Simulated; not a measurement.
**C₂H₃NO₂: one molecule under many settings**

Aim: run C₂H₃NO₂ under a spread of inputs, and see what each costs and gives.

Method: the settings change from run to run; program: unnamed code, Gaussian basis.

### Step 1. The geometry

The geometry comes from an earlier relaxation with PBE0-D4 in a triple-zeta def2 set; it is a stationary point, not always the lowest conformer.

SMILES `N=C1OCO1`, 8 atoms, charge 0, spin multiplicity 1.

Atoms are counted from 1 here; the program's logs count them from 0.

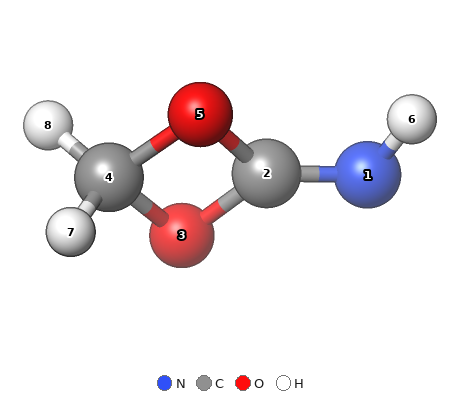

The structure; nitrogen blue, carbon grey, oxygen red, hydrogen white; atoms are numbered from 1 in the order of the file.

### Step 2. r2SCAN/def2-mTZVPP

This run has atoms shaken by 0.03 Å, the search for lower states set to full.

Input file in.yaml:

```yaml
crystal:
  periodic: [false, false, false]
  atoms:
    - {symbol: N, position_ang: [-0.520581, 1.875506, -0.196464]}
    - {symbol: C, position_ang: [-0.170477, 0.712712, -0.087616]}
    - {symbol: O, position_ang: [0.386441, -0.038464, -1.076262]}
    - {symbol: C, position_ang: [0.416025, -1.121738, -0.044396]}
    - {symbol: O, position_ang: [-0.190451, -0.233756, 0.877987]}
    - {symbol: H, position_ang: [-0.966986, 2.257620, 0.689811]}
    - {symbol: H, position_ang: [1.405757, -1.417891, 0.215821]}
    - {symbol: H, position_ang: [-0.242103, -1.932340, -0.382385]}
basis:
  gaussian: {orbitals: def2-mTZVPP}
hamiltonian: {xc: {name: r2SCAN}}
scf: {lower_state_search: full}
```

Launch:

```sh
> dft run in.yaml --threads 2 --pin off --events-out ev --progress --plain --max-ram 4352MiB
```

The program printed:

```text
Functional definition: r2SCAN
  name "r2SCAN"
  cite "Furness, Kaplan, Ning, Perdew & Sun, J. Phys. Chem. Lett. 11, 8208 (2020) doi:10.1021/acs.jpclett.0c02405"
  cite "Furness, Kaplan, Ning, Perdew & Sun, J. Phys. Chem. Lett. 11, 9248 (2020) doi:10.1021/acs.jpclett.0c03077"
  parent r2scan
  parameter k0 = 0.174
  parameter k1 = 0.065
  parameter a1 = 4.9479
  exchange = r2scan_x(k0 = k0, k1 = k1, a1 = a1)
  correlation = r2scan_c
998 factors; their error is unknown
mean field evaluation 1: about -7696.6647 eV, gradient 6.5e1 eV
mean field evaluation 2: about -7684.2893 eV, gradient 9.6e1 eV
mean field evaluation 4: about -7704.1700 eV, gradient 7.0e0 eV
mean field evaluation 8: about -7704.2598 eV, gradient 2.3e-1 eV
mean field evaluation 16: about -7704.2372 eV, gradient 6.5e-4 eV
mean field -7704.23717141 eV, -283.1254939298 hartree, gradient 4.8e-5 eV, S^2 0.000000; 0 other end points of the search recorded, 0 dependent functions left out
reference -7704.23717847 eV, -283.1254941894 hartree; 19, 19 occupied and 106, 106 virtual orbitals, 998 factors
Total energy: -7704.23717847 eV, -283.1254941894 hartree
```

It took 1.4 s on 2 threads of INTEL XEON PLATINUM 8581C at 2.30GHz, shared host.

### Step 3. B97/ANO-RCC-VTZP

Input file in.yaml:

```yaml
crystal:
  periodic: [false, false, false]
  atoms:
    - {symbol: N, position_ang: [-0.533012, 1.886466, -0.190041]}
    - {symbol: C, position_ang: [-0.179893, 0.702632, -0.110879]}
    - {symbol: O, position_ang: [0.413152, -0.083728, -1.052353]}
    - {symbol: C, position_ang: [0.399473, -1.124735, -0.083543]}
    - {symbol: O, position_ang: [-0.220637, -0.262611, 0.865220]}
    - {symbol: H, position_ang: [-0.951540, 2.223668, 0.669155]}
    - {symbol: H, position_ang: [1.401856, -1.435076, 0.218856]}
    - {symbol: H, position_ang: [-0.237298, -1.963615, -0.372216]}
basis:
  gaussian: {orbitals: ANO-RCC-VTZP}
hamiltonian: {xc: {name: B97}}
output: {forces: true}
```

Launched as before.

The program printed, cut to the lines that bear on the results:

```text
Functional definition: B97
  name "B97"
  cite "Becke, J. Chem. Phys. 107, 8554 (1997) doi:10.1063/1.475007"
[...]
      + integral(e_c_pw_opposite_spin*poly(b97_u_opposite, cos0, cos1, cos2))
1248 factors; their error is unknown
[...]
mean field -7710.94000793 eV, -283.3718186285 hartree, gradient 2.5e-5 eV, S^2 0.000000; 0 other end points of the search recorded, 0 dependent functions left out
[...]
reference -7710.94004874 eV, -283.3718201283 hartree; 19, 19 occupied and 173, 173 virtual orbitals, 1248 factors
Total energy: -7710.94004874 eV, -283.3718201283 hartree
Relativity: scalar
Atom 0 at    -0.533012     1.886466    -0.190041 Å, force    -0.100410     0.384678    -0.065804 eV/Å
Atom 1 at    -0.179893     0.702632    -0.110879 Å, force    -0.033519     0.084865     0.017918 eV/Å
Atom 2 at     0.413152    -0.083728    -1.052353 Å, force     0.149398     0.028986    -0.440416 eV/Å
Atom 3 at     0.399473    -1.124735    -0.083543 Å, force     0.136326    -0.438894     0.014174 eV/Å
Atom 4 at    -0.220637    -0.262611     0.865220 Å, force    -0.134779    -0.073850     0.439656 eV/Å
Atom 5 at    -0.951540     2.223668     0.669155 Å, force    -0.024238     0.032933     0.037696 eV/Å
Atom 6 at     1.401856    -1.435076     0.218856 Å, force     0.005559    -0.008722    -0.000909 eV/Å
Atom 7 at    -0.237298    -1.963615    -0.372216 Å, force     0.001662    -0.009995    -0.002315 eV/Å
Dipole moment:     0.079015    -0.557521     0.279399 e Å
```

Run time: 7.5 s. Hardware: 2 threads of INTEL XEON PLATINUM 8581C at 2.30GHz, shared host; peak memory 0.58 GiB.

Largest force 0.466 eV/Å, dipole 3.02 D.

### Step 4. PBE0/def2-SVP

Set apart from the defaults: atoms shaken by 0.03 Å, high accuracy, the search for lower states set to off.

Input file in.yaml:

```yaml
crystal:
  periodic: [false, false, false]
  atoms:
    - {symbol: N, position_ang: [-0.540014, 1.892868, -0.194352]}
    - {symbol: C, position_ang: [-0.159946, 0.690953, -0.057108]}
    - {symbol: O, position_ang: [0.429012, -0.078905, -1.084618]}
    - {symbol: C, position_ang: [0.324294, -1.147936, -0.088930]}
    - {symbol: O, position_ang: [-0.249161, -0.206841, 0.855824]}
    - {symbol: H, position_ang: [-0.931713, 2.235714, 0.664036]}
    - {symbol: H, position_ang: [1.412307, -1.445366, 0.194965]}
    - {symbol: H, position_ang: [-0.234398, -2.002829, -0.316672]}
basis:
  gaussian: {orbitals: def2-SVP}
hamiltonian: {xc: {name: PBE0}}
accuracy: high
scf: {lower_state_search: off}
```

Launched as before.

The program printed, cut to the lines that bear on the results:

```text
Functional definition: PBE0
  name "PBE0"
  cite "Adamo & Barone, J. Chem. Phys. 110, 6158 (1999) doi:10.1063/1.478522"
  cite "Perdew, Burke & Ernzerhof, Phys. Rev. Lett. 77, 3865 (1996) doi:10.1103/PhysRevLett.77.3865"
  parent pbe
[...]
2025 factors; integrals over basis functions are off by at most 3.4e-9 eV
[...]
mean field -7690.90119350 eV, -282.6354057811 hartree, gradient 4.5e-8 eV, S^2 0.000000; 0 other end points of the search recorded, 0 dependent functions left out
reference -7690.90119540 eV, -282.6354058508 hartree; 19, 19 occupied and 66, 66 virtual orbitals, 2025 factors
Total energy: -7690.90119540 eV, -282.6354058508 hartree
Checks for a lower state left out: stability, starts, cluster_reference, orbital_swaps, neighbouring_geometries, increment
```

Wall time 1.4 s (2 threads of INTEL XEON PLATINUM 8581C at 2.30GHz, shared host); peak memory 0.25 GiB.

### Step 5. B3LYP5/STO-3G

This run has relativity set to none.

Input file in.yaml:

```yaml
crystal:
  periodic: [false, false, false]
  atoms:
    - {symbol: N, position_ang: [-0.533012, 1.886466, -0.190041]}
    - {symbol: C, position_ang: [-0.179893, 0.702632, -0.110879]}
    - {symbol: O, position_ang: [0.413152, -0.083728, -1.052353]}
    - {symbol: C, position_ang: [0.399473, -1.124735, -0.083543]}
    - {symbol: O, position_ang: [-0.220637, -0.262611, 0.865220]}
    - {symbol: H, position_ang: [-0.951540, 2.223668, 0.669155]}
    - {symbol: H, position_ang: [1.401856, -1.435076, 0.218856]}
    - {symbol: H, position_ang: [-0.237298, -1.963615, -0.372216]}
basis:
  gaussian: {orbitals: STO-3G}
hamiltonian: {xc: {name: B3LYP5}, pseudopotentials: {relativity: none}}
output: {forces: true}
```

Same command.

The program printed, cut to the lines that bear on the results:

```text
Functional definition: B3LYP5
  name "B3LYP5"
  cite "Stephens, Devlin, Chabalowski & Frisch, J. Phys. Chem. 98, 11623 (1994) doi:10.1021/j100096a001"
  cite "Becke, Phys. Rev. A 38, 3098 (1988) doi:10.1103/PhysRevA.38.3098"
  cite "Lee, Yang & Parr, Phys. Rev. B 37, 785 (1988) doi:10.1103/PhysRevB.37.785"
  cite "Vosko, Wilk & Nusair, Can. J. Phys. 58, 1200 (1980) doi:10.1139/p80-159"
[...]
404 factors; integrals over basis functions are off by at most 3.6e-5 eV
[...]
mean field -7598.38421856 eV, -279.2354696623 hartree, gradient 2.4e-5 eV, S^2 0.000000; 0 other end points of the search recorded, 0 dependent functions left out
[...]
reference -7598.38436746 eV, -279.2354751344 hartree; 19, 19 occupied and 9, 9 virtual orbitals, 404 factors
Total energy: -7598.38436746 eV, -279.2354751344 hartree
Atom 0 at    -0.533012     1.886466    -0.190041 Å, force    -0.367603     4.001925    -2.558883 eV/Å
Atom 1 at    -0.179893     0.702632    -0.110879 Å, force    -0.484946     0.696693     0.722139 eV/Å
Atom 2 at     0.413152    -0.083728    -1.052353 Å, force     1.838892    -0.022122    -5.080006 eV/Å
Atom 3 at     0.399473    -1.124735    -0.083543 Å, force     0.809784    -2.661374     0.133881 eV/Å
Atom 4 at    -0.220637    -0.262611     0.865220 Å, force    -1.407160    -1.004978     4.800818 eV/Å
Atom 5 at    -0.951540     2.223668     0.669155 Å, force    -0.947854     0.710495     1.993286 eV/Å
Atom 6 at     1.401856    -1.435076     0.218856 Å, force     0.954626    -0.642601     0.237851 eV/Å
Atom 7 at    -0.237298    -1.963615    -0.372216 Å, force    -0.395739    -1.078039    -0.249086 eV/Å
Dipole moment:     0.047656    -0.468763     0.286992 e Å
```

Run time: 0.4 s. Hardware: 2 threads of INTEL XEON PLATINUM 8581C at 2.30GHz, shared host.

Largest force 5.403 eV/Å, dipole 2.65 D.

### Step 6. BLYP/6-31G

Set apart from the defaults: charge -1, multiplicity 2, atoms shaken by 0.15 Å, density fitting with cc-pVTZ-jkfit, D3(BJ) dispersion.

Input file in.yaml:

```yaml
crystal:
  periodic: [false, false, false]
  atoms:
    - {symbol: N, position_ang: [-0.507223, 1.615737, -0.190413]}
    - {symbol: C, position_ang: [-0.421045, 0.676410, 0.066834]}
    - {symbol: O, position_ang: [0.245562, 0.137049, -1.217823]}
    - {symbol: C, position_ang: [0.462697, -1.118100, -0.109159]}
    - {symbol: O, position_ang: [-0.252187, -0.174431, 0.825103]}
    - {symbol: H, position_ang: [-0.977283, 2.087806, 0.701111]}
    - {symbol: H, position_ang: [1.364062, -1.470528, 0.089280]}
    - {symbol: H, position_ang: [-0.480574, -2.232078, -0.283195]}
basis:
  gaussian: {orbitals: 6-31G, fitting: {mean_field: cc-pVTZ-jkfit}}
total_charge: -1
magnetization: {spin_polarized: true, initial_magnetization: 1}
hamiltonian: {xc: {name: BLYP}, dispersion: d3bj}
```

The command is unchanged.

The program printed:

```text
Functional definition: BLYP
  name "BLYP"
  cite "Becke, Phys. Rev. A 38, 3098 (1988) doi:10.1103/PhysRevA.38.3098"
  cite "Lee, Yang & Parr, Phys. Rev. B 37, 785 (1988) doi:10.1103/PhysRevB.37.785"
  parameter beta = 0.0042
  parameter a = 0.04918
  parameter b = 0.132
  parameter c = 0.2533
  parameter d = 0.349
  exchange = b88_x(beta = beta)
  correlation = lyp_c(a = a, b = b, c = c, d = d)
485 factors; integrals over basis functions are off by at most 3.5e-3 eV
mean field evaluation 1: about -7680.6812 eV, gradient 3.9e1 eV
mean field evaluation 2: about -7658.0998 eV, gradient 8.2e1 eV
mean field evaluation 4: about -7685.9006 eV, gradient 1.3e1 eV
mean field evaluation 8: about -7687.1377 eV, gradient 3.8e-1 eV
mean field evaluation 16: about -7687.1382 eV, gradient 2.0e-3 eV
mean field evaluation 32: about -7686.9942 eV, gradient 8.7e-1 eV
mean field -7687.13824956 eV, -282.4971201419 hartree, gradient 2.7e-5 eV, S^2 0.753855; 5 other end points of the search recorded, 0 dependent functions left out
reference -7687.13849874 eV, -282.4971292990 hartree; 20, 19 occupied and 31, 32 virtual orbitals, 485 factors
Total energy: -7687.41410629 eV, -282.5072576899 hartree
```

It took 1 s on 2 threads of INTEL XEON PLATINUM 8581C at 2.30GHz, shared host.

⟨S²⟩ 0.754.

### Step 7. B2GP-PLYP/aug-pcseg-2

Set apart from the defaults: atoms shaken by 0.08 Å, density fitting with cc-pVTZ-jkfit, high accuracy.

Input file in.yaml:

```yaml
crystal:
  periodic: [false, false, false]
  atoms:
    - {symbol: N, position_ang: [-0.625957, 1.868664, -0.114856]}
    - {symbol: C, position_ang: [-0.289827, 0.684395, -0.152162]}
    - {symbol: O, position_ang: [0.463049, -0.178644, -1.102707]}
    - {symbol: C, position_ang: [0.485602, -1.125394, -0.180563]}
    - {symbol: O, position_ang: [-0.172459, -0.246842, 0.854498]}
    - {symbol: H, position_ang: [-0.856014, 2.239798, 0.610483]}
    - {symbol: H, position_ang: [1.442162, -1.548821, 0.084549]}
    - {symbol: H, position_ang: [-0.304822, -1.907227, -0.509198]}
basis:
  gaussian: {orbitals: aug-pcseg-2, fitting: {mean_field: cc-pVTZ-jkfit}}
hamiltonian: {xc: {name: B2GP-PLYP}}
accuracy: high
output: {forces: true}
```

Same command.

The program printed, cut to the lines that bear on the results:

```text
Functional definition: B2GP-PLYP
  name "B2GP-PLYP"
  cite "Karton, Tarnopolsky, Lamère, Schatz & Martin, J. Phys. Chem. A 112, 12868 (2008) doi:10.1021/jp801805p"
  cite "Becke, Phys. Rev. A 38, 3098 (1988) doi:10.1103/PhysRevA.38.3098"
  cite "Lee, Yang & Parr, Phys. Rev. B 37, 785 (1988) doi:10.1103/PhysRevB.37.785"
[...]
485 factors; integrals over basis functions are off by at most 7.7e-1 eV
[...]
mean field -7688.82863090 eV, -282.5592405105 hartree, gradient 5.8e-8 eV, S^2 0.000000; 0 other end points of the search recorded, 0 dependent functions left out
5 core orbitals not correlated: weight in the atoms' cores, before any rotation towards them, 1.000 or more for the frozen orbitals, at most 0.000 for the correlated occupied ones
reference -7688.82865239 eV, -282.5592413002 hartree; 14, 14 occupied and 280, 280 virtual orbitals, 485 factors
second order -30.65814611 eV of doubles, -0.00000000 eV of singles
[...]
Total energy: -7699.86558499 eV, -282.9648410922 hartree
Atom 0 at    -0.625957     1.868664    -0.114856 Å, force     3.700451    -6.168547   -12.155033 eV/Å
Atom 1 at    -0.289827     0.684395    -0.152162 Å, force     2.132036    -0.646236     0.815081 eV/Å
Atom 2 at     0.463049    -0.178644    -1.102707 Å, force    -1.175970     4.888330    -1.348392 eV/Å
Atom 3 at     0.485602    -1.125394    -0.180563 Å, force    -3.410583    -2.981780     1.784271 eV/Å
Atom 4 at    -0.172459    -0.246842     0.854498 Å, force     0.648270    -1.139508    -1.310830 eV/Å
Atom 5 at    -0.856014     2.239798     0.610483 Å, force    -3.667425     5.218646    10.771653 eV/Å
Atom 6 at     1.442162    -1.548821     0.084549 Å, force     0.180691     0.223370     0.287774 eV/Å
Atom 7 at    -0.304822    -1.907227    -0.509198 Å, force     1.592529     0.605725     1.155475 eV/Å
Dipole moment:     0.097282    -0.407083     0.220072 e Å
```

It took 24 s on 2 threads of INTEL XEON PLATINUM 8581C at 2.30GHz, shared host; peak memory 0.78 GiB.

Largest force 14.124 eV/Å, dipole 2.27 D.

### Step 8. PBE/def2-SVPD

This run has multiplicity 3, a grid of angular degree 11, high accuracy, the search for lower states set to off.

Input file in.yaml:

```yaml
crystal:
  periodic: [false, false, false]
  atoms:
    - {symbol: N, position_ang: [-0.533012, 1.886466, -0.190041]}
    - {symbol: C, position_ang: [-0.179893, 0.702632, -0.110879]}
    - {symbol: O, position_ang: [0.413152, -0.083728, -1.052353]}
    - {symbol: C, position_ang: [0.399473, -1.124735, -0.083543]}
    - {symbol: O, position_ang: [-0.220637, -0.262611, 0.865220]}
    - {symbol: H, position_ang: [-0.951540, 2.223668, 0.669155]}
    - {symbol: H, position_ang: [1.401856, -1.435076, 0.218856]}
    - {symbol: H, position_ang: [-0.237298, -1.963615, -0.372216]}
basis:
  gaussian: {orbitals: def2-SVPD, final_grid: {core_spheres: 5, valence_spheres: 4, degree: 11}}
magnetization: {spin_polarized: true, initial_magnetization: 2}
hamiltonian: {xc: {name: PBE}}
accuracy: high
scf: {lower_state_search: off}
output: {forces: true}
```

Launched as before.

The program printed, cut to the lines that bear on the results:

```text
Functional definition: PBE
  name "PBE"
  cite "Perdew, Burke & Ernzerhof, Phys. Rev. Lett. 77, 3865 (1996) doi:10.1103/PhysRevLett.77.3865"
  parent pbe
[...]
2665 factors; integrals over basis functions are off by at most 3.1e-9 eV
[...]
mean field -7686.21217295 eV, -282.4630874540 hartree, gradient 1.7e-8 eV, S^2 2.004348; 0 other end points of the search recorded, 0 dependent functions left out
[...]
reference -7686.21217783 eV, -282.4630876336 hartree; 20, 18 occupied and 110, 112 virtual orbitals, 2665 factors
Total energy: -7686.21217783 eV, -282.4630876336 hartree
Atom 0 at    -0.533012     1.886466    -0.190041 Å, force    -2.999550    10.127482    -0.735190 eV/Å
Atom 1 at    -0.179893     0.702632    -0.110879 Å, force     2.455025    -8.149939     0.474588 eV/Å
Atom 2 at     0.413152    -0.083728    -1.052353 Å, force     1.261688    -1.179241    -2.443170 eV/Å
Atom 3 at     0.399473    -1.124735    -0.083543 Å, force    -0.194461     0.631856    -0.025767 eV/Å
Atom 4 at    -0.220637    -0.262611     0.865220 Å, force    -0.342782    -1.603662     2.385786 eV/Å
Atom 5 at    -0.951540     2.223668     0.669155 Å, force    -0.291334     0.557920     0.309227 eV/Å
Atom 6 at     1.401856    -1.435076     0.218856 Å, force     0.637879    -0.004484     0.227188 eV/Å
Atom 7 at    -0.237298    -1.963615    -0.372216 Å, force    -0.526464    -0.379932    -0.192662 eV/Å
Dipole moment:     0.063132    -0.497777     0.270074 e Å
Checks for a lower state left out: stability, starts, cluster_reference, orbital_swaps, neighbouring_geometries, increment
```

Wall time 2.9 s (2 threads of INTEL XEON PLATINUM 8581C at 2.30GHz, shared host); peak memory 0.36 GiB.

Largest force 10.588 eV/Å, dipole 2.74 D, ⟨S²⟩ 2.004.

### Step 9. B2GP-PLYP/cc-pVDZ

Edit in.yaml of step 8 so:

```diff
@@ -12,7 +12,4 @@
 basis:
-  gaussian: {orbitals: def2-SVPD, final_grid: {core_spheres: 5, valence_spheres: 4, degree: 11}}
-magnetization: {spin_polarized: true, initial_magnetization: 2}
-hamiltonian: {xc: {name: PBE}}
-accuracy: high
-scf: {lower_state_search: off}
+  gaussian: {orbitals: cc-pVDZ}
+hamiltonian: {xc: {name: B2GP-PLYP}}
 output: {forces: true}
```

Same command.

The program printed, cut to the lines that bear on the results:

```text
Functional definition: B2GP-PLYP
  name "B2GP-PLYP"
  cite "Karton, Tarnopolsky, Lamère, Schatz & Martin, J. Phys. Chem. A 112, 12868 (2008) doi:10.1021/jp801805p"
  cite "Becke, Phys. Rev. A 38, 3098 (1988) doi:10.1103/PhysRevA.38.3098"
  cite "Lee, Yang & Parr, Phys. Rev. B 37, 785 (1988) doi:10.1103/PhysRevB.37.785"
[...]
783 factors; integrals over basis functions are off by at most 1.0e-3 eV
[...]
mean field -7688.05682357 eV, -282.5308771143 hartree, gradient 2.5e-6 eV, S^2 0.000000; 0 other end points of the search recorded, 0 dependent functions left out
5 core orbitals not correlated: weight in the atoms' cores, before any rotation towards them, 1.000 or more for the frozen orbitals, at most 0.000 for the correlated occupied ones
reference -7688.05691592 eV, -282.5308805078 hartree; 14, 14 occupied and 66, 66 virtual orbitals, 783 factors
second order -24.68200285 eV of doubles, -0.00000000 eV of singles
[...]
Total energy: -7696.94243694 eV, -282.8574173827 hartree
Atom 0 at    -0.533012     1.886466    -0.190041 Å, force    -0.114795     0.808835    -0.405145 eV/Å
Atom 1 at    -0.179893     0.702632    -0.110879 Å, force     0.028410    -0.270624     0.164025 eV/Å
Atom 2 at     0.413152    -0.083728    -1.052353 Å, force     0.203957    -0.063848    -0.508717 eV/Å
Atom 3 at     0.399473    -1.124735    -0.083543 Å, force     0.017684    -0.044161    -0.009780 eV/Å
Atom 4 at    -0.220637    -0.262611     0.865220 Å, force    -0.128729    -0.158993     0.499003 eV/Å
Atom 5 at    -0.951540     2.223668     0.669155 Å, force    -0.094629     0.006920     0.256166 eV/Å
Atom 6 at     1.401856    -1.435076     0.218856 Å, force     0.186319    -0.093183     0.053526 eV/Å
Atom 7 at    -0.237298    -1.963615    -0.372216 Å, force    -0.098217    -0.184947    -0.049077 eV/Å
Dipole moment:     0.064626    -0.524378     0.289670 e Å
```

Run time: 2.3 s. Hardware: 2 threads of INTEL XEON PLATINUM 8581C at 2.30GHz, shared host.

Largest force 0.912 eV/Å, dipole 2.89 D.

### Step 10. r2SCANh/def2-TZVPP

Options: density fitting with cc-pVTZ-jkfit.

Edit in.yaml of step 9 so:

```diff
@@ -12,4 +12,3 @@
 basis:
-  gaussian: {orbitals: cc-pVDZ}
-hamiltonian: {xc: {name: B2GP-PLYP}}
-output: {forces: true}
+  gaussian: {orbitals: def2-TZVPP, fitting: {mean_field: cc-pVTZ-jkfit}}
+hamiltonian: {xc: {name: r2SCANh}}
```

Same command.

The program printed, cut to the lines that bear on the results:

```text
Functional definition: r2SCANh
  name "r2SCANh"
  cite "Bursch, Neugebauer, Ehlert & Grimme, J. Chem. Phys. 156, 134105 (2022) doi:10.1063/5.0086040"
  cite "Furness, Kaplan, Ning, Perdew & Sun, J. Phys. Chem. Lett. 11, 8208 (2020) doi:10.1021/acs.jpclett.0c02405"
  cite "Furness, Kaplan, Ning, Perdew & Sun, J. Phys. Chem. Lett. 11, 9248 (2020) doi:10.1021/acs.jpclett.0c03077"
  parent r2scan
[...]
485 factors; integrals over basis functions are off by at most 6.8e-1 eV
[...]
mean field -7704.34982631 eV, -283.1296339211 hartree, gradient 6.4e-5 eV, S^2 0.000000; 0 other end points of the search recorded, 0 dependent functions left out
reference -7704.34983475 eV, -283.1296342313 hartree; 19, 19 occupied and 178, 178 virtual orbitals, 485 factors
Total energy: -7704.34983475 eV, -283.1296342313 hartree
```

Run time: 1.9 s. Hardware: 2 threads of INTEL XEON PLATINUM 8581C at 2.30GHz, shared host; peak memory 0.28 GiB.

### Step 11. All runs side by side

```csv
level,charge,multiplicity,geometry,functions,energy (eV),time
r2SCAN/def2-mTZVPP,0,1,shaken,125,-7704.237,1.4 s
B97/ANO-RCC-VTZP,0,1,relaxed,192,-7710.940,7.5 s
PBE0/def2-SVP,0,1,shaken,85,-7690.901,1.4 s
B3LYP5/STO-3G,0,1,relaxed,28,-7598.384,0.4 s
BLYP/6-31G,-1,2,shaken,51,-7687.414,1 s
B2GP-PLYP/aug-pcseg-2,0,1,shaken,299,-7699.866,24 s
PBE/def2-SVPD,0,3,relaxed,130,-7686.212,2.9 s
B2GP-PLYP/cc-pVDZ,0,1,relaxed,85,-7696.942,2.3 s
r2SCANh/def2-TZVPP,0,1,relaxed,197,-7704.350,1.9 s
```

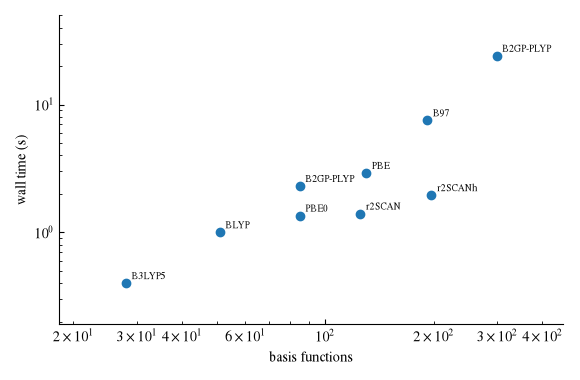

Wall time against the number of basis functions (shared host).

### Step 12. Summary of results

| quantity | value |
| --- | --- |
| runs | 9 |
| quickest | B3LYP5/STO-3G, 0.4 s |
| slowest | B2GP-PLYP/aug-pcseg-2, 24 s |
| spread of total energies, same state and geometry | 112.6 eV |
| dipole, same state and geometry | 2.65 to 3.02 D |

In words: Run time spans a factor of 60, from B3LYP5/STO-3G to B2GP-PLYP/aug-pcseg-2. The jobs differ in tasks and options as well as level. The totals spread over 113 eV; they can't be compared across methods or bases. At the PBE0-D4/def2-TZVP geometry and in the same state, runs without warnings or point charges leave forces up to 5.40 eV/Å (B3LYP5/STO-3G), against 14.1 eV/Å where the atoms were moved. At that geometry and state the dipole changes by 14 % between the lowest and highest value.

Hardware used for the timed runs behind this: 2 threads of Intel Xeon Platinum 8581C. The machines were shared with other jobs. The program was a development build.
